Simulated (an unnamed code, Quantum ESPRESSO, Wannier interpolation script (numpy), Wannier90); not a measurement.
# MnPd: intrinsic Hall effects, part 3 of 3

How large a transverse current does the Berry curvature of MnPd drive, and how does it follow the filling?

Quantum ESPRESSO and Wannier90; PBE, plane waves, spinors with spin–orbit coupling; Wannier interpolation.

So far. Step 2 (The state with spin–orbit coupling): The run ends ferromagnetic, in the typed pattern.

In doubt: a PseudoDojo file used here is known to give poor structures and forces, which bears on pressures, cells, forces and phonons.

## (9) Spin Hall conductivity by postw90

Level of this step: PBE plane-wave DFT on spinors with spin-orbit coupling, PseudoDojo norm-conserving fully relativistic potentials; Wannier interpolation, rigid bands, intrinsic parts; majority spin along the axis (Wannier90).

postw90 gives one component by its own formula, as a check of size and sign.

Contents of w.win:

```
(the same file with)
berry = true
berry_task = shc
shc_method = qiao
berry_kmesh = 15 15 15
shc_alpha = 1
shc_beta = 2
shc_gamma = 3
kubo_adpt_smr = false
kubo_smr_fixed_en_width = 0.1
fermi_energy_min = 16.4734
fermi_energy_max = 18.4734
fermi_energy_step = 0.1
```

Launch:

```
OMP_NUM_THREADS=1 mpirun -n 2 postw90.x w > shc.out
```

The program printed:

```text
[excerpt: banners, tables of k-points and intermediate centres left out]
                                    SYSTEM
                                    ------
                              Lattice Vectors (Ang)
                    a_1     3.110125   0.000000   0.000000
                    a_2     0.000000   3.110125   0.000000
                    a_3     0.000000   0.000000   3.110125
                   Unit Cell Volume:      30.08386  (Ang^3)
                        Reciprocal-Space Vectors (Ang^-1)
                    b_1     2.020236   0.000000   0.000000
                    b_2     0.000000   2.020236   0.000000
                    b_3     0.000000   0.000000   2.020236
 *----------------------------------------------------------------------------*
 |   Site       Fractional Coordinate          Cartesian Coordinate (Ang)     |
 +----------------------------------------------------------------------------+
 | mn   1   0.00000   0.00000   0.00000   |    0.00000   0.00000   0.00000    |
 | pd   1   0.50000   0.50000   0.50000   |    1.55506   1.55506   1.55506    |
 *----------------------------------------------------------------------------*
 *-------------------------------- POSTW90 -----------------------------------*
 |  Number of Wannier Functions               :                36             |
 |  Number of electrons per state             :                 1             |
 |  Scissor shift applied to conduction bands :             0.000             |
 |  Number of valence bands                   :       not defined             |
 |  Fermi energy     :      21 steps from   16.473 to   18.473 eV             |
 |  Output verbosity (1=low, 5=high)          :                 1             |
 |  Timing Level (1=low, 5=high)              :                 1             |
[... cut ...]
 +----------------------------------------------------------------------------+
 | Completeness relation is fully satisfied [Eq. (B1), PRB 56, 12847 (1997)]  |
 +----------------------------------------------------------------------------+
 |                  b_k Vectors (Ang^-1) and Weights (Ang^2)                  |
 |                  ----------------------------------------                  |
 |            No.         b_k(x)      b_k(y)      b_k(z)        w_b           |
 |            ---        --------------------------------     --------        |
 +----------------------------------------------------------------------------+
 |                           b_k Directions (Ang^-1)                          |
 |                           -----------------------                          |
 |            No.           x           y           z                         |
 |            ---        --------------------------------                     |
 +----------------------------------------------------------------------------+
 Reading restart information from file w.chk :
 written on   at 21:52:04 ... done
 Reading overlaps from w.mmn in get_AA_R
 Reading spin matrices from w.spn in get_SS_R : Created
 Reading spin matrices from w.spn in get_SHC_R : Created
 Reading overlaps from w.mmn in get_SHC_R
 Properties calculated in module  b e r r y
   * Spin Hall Conductivity
     Qiao's SHC (Phys.Rev.B 98.214402)
     Fermi energy scan
 Calculation started
 Interpolation grid: 15 15 15
 Using fixed smearing
       fixed smearing width    0.100 eV
 Output data files related to Spin Hall conductivity:
   * w-shc-fermiscan.dat
 All done: postw90 exiting
```

The job ended (2 MPI ranks of Arm Neoverse V1, shared host).

T = 0 K, mesh [15, 15, 15]. Spin Hall conductivity, z:xy against shift of the Fermi energy, zero at the Fermi energy typed for the model:

| shift of the Fermi energy (eV) | spin Hall conductivity, z:xy ((hbar/e) S/cm) |
| --- | --- |
| -1.000 | 278 |
| -0.900 | 330 |
| -0.800 | 302 |
| -0.700 | 206 |
| -0.600 | 84.5 |
| -0.500 | 68.5 |
| -0.400 | 78.4 |
| -0.300 | 77.9 |
| -0.200 | 67.3 |
| -0.100 | -66.8 |
| 0.000 | 83 |
| 0.100 | 76.3 |
| 0.200 | 21.3 |
| 0.300 | 168 |
| 0.400 | 53.8 |
| 0.500 | 18.4 |
| 0.600 | 26.4 |
| 0.700 | -10.6 |
| 0.800 | 0.9 |
| 0.900 | -138 |
| 1.000 | -99.8 |

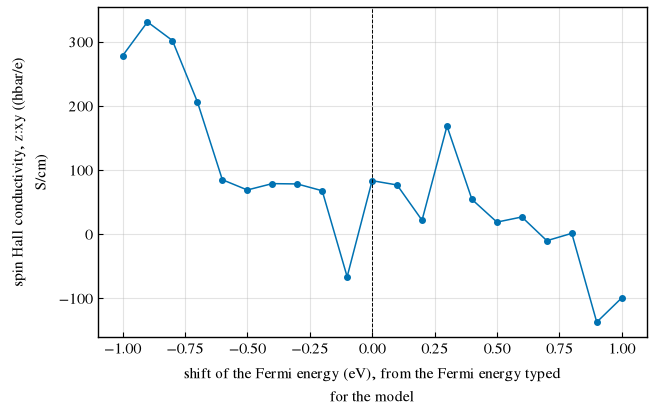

Spin Hall conductivity, z:xy, plotted against shift of the Fermi energy.

The scan is centred on the Fermi energy typed for the model. At zero temperature and on this coarse mesh it is a rough check.

## (10) What came out

| Item | Value |
| --- | --- |
| Hall conductivities | none obtained |

What this shows: No Hall value is taken from this chain: the model could not be checked on a path, as told above.

[Logs and program files are shortened in this print: banners, set-up blocks, solver, clock and traceback lines can be left out without a mark of their own.]

[Logs are printed without paths, hosts, clocks, repeated set-up lines and the standing remarks that a program may print on its own settings, such as how far it seeks lower states.]

[Hosts, paths, dates, database ids (printed as entryN), source tags and the programs' standing remarks are cut or masked in the printed files.]

[Where a cell is said to come from a database of computed structures, the database is the Materials Project.]

[Lattice constants of own cells that a recipe calls measured were typed without a cited source.]

[This study's Quantum ESPRESSO runs used version 7.5.]
